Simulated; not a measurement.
System: ZrPbO₃, space group Pm-3m (No. 221).

Input file:
```
crystal:
  lattice:
    - [4.1595314991, 0.0, 0.0]
    - [0.0, 4.1595314991, 0.0]
    - [0.0, 0.0, 4.1595314991]
  atoms:
    - { symbol: Zr, position: [0.0, 0.0, 0.0] }
    - { symbol: Pb, position: [0.5, 0.5, 0.5] }
    - { symbol: O, position: [0.5, 0.0, 0.0] }
    - { symbol: O, position: [0.0, 0.0, 0.5] }
    - { symbol: O, position: [0.0, 0.5, 0.0] }
kpoints:
  mp_grid: { grid: [6, 6, 6] }
hamiltonian:
  xc: r2scan
scf:
  occupations: { method: fixed }
dielectric: {}
```

Run as:
```bash
dft run input.yaml --threads 4 --pin off --max-ram 5529MiB --backend cpu --events-out ev --progress --plain --runs-dir out
```

Method: Born effective charges by linear response at the zone centre, in units of the proton charge, Cartesian axes of the given cell; DFT, r2SCAN, plane waves, PAW. Level: r2SCAN, no spin polarisation.

periodic directions 3; potentials PAW; wave cutoff 500 eV; k mesh 6×6×6.

Describe the result: the mean Born effective charge of each atom. The cases: Zr; Pb; O 1; O 2; O 3.

The largest in size is that of Zr, 5.86 e, and the charges add up to 0.00 e. O 1, O 2 and O 3 are equally anisotropic; for O 1: its diagonal components run from −4.78 to −2.47 e.

```json
{"atom": "Zr", "mean Born effective charge (e)": "5.860", "Born charge xx (e)": "5.860", "Born charge zz (e)": "5.860"}
{"atom": "Pb", "mean Born effective charge (e)": "3.870", "Born charge xx (e)": "3.870", "Born charge zz (e)": "3.870"}
{"atom": "O 1", "mean Born effective charge (e)": "-3.243", "Born charge xx (e)": "-4.783", "Born charge zz (e)": "-2.473"}
{"atom": "O 2", "mean Born effective charge (e)": "-3.243", "Born charge xx (e)": "-2.473", "Born charge zz (e)": "-4.783"}
{"atom": "O 3", "mean Born effective charge (e)": "-3.243", "Born charge xx (e)": "-2.473", "Born charge zz (e)": "-2.473"}
```

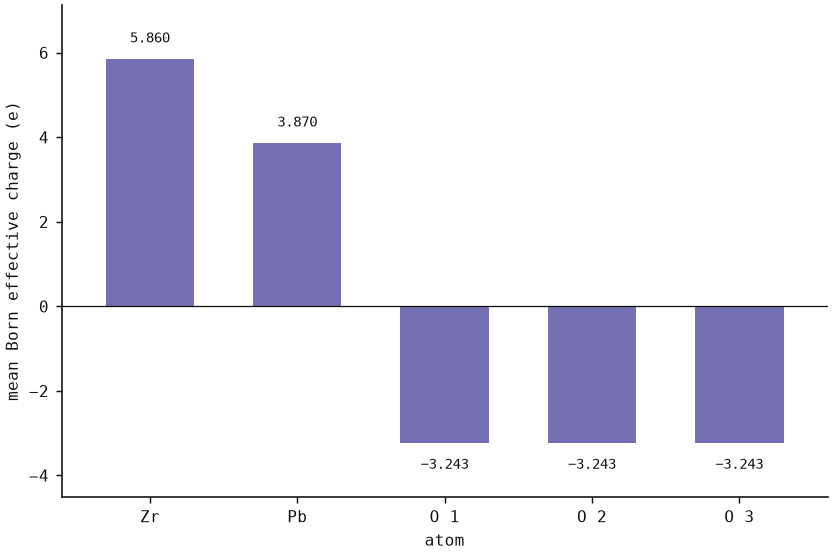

The run behind this (5 atoms in its input) took 41 s of wall time on 4 threads of Arm Neoverse V1, with a peak memory of 1.1 GiB. The host was shared with other jobs. The program was a development build.
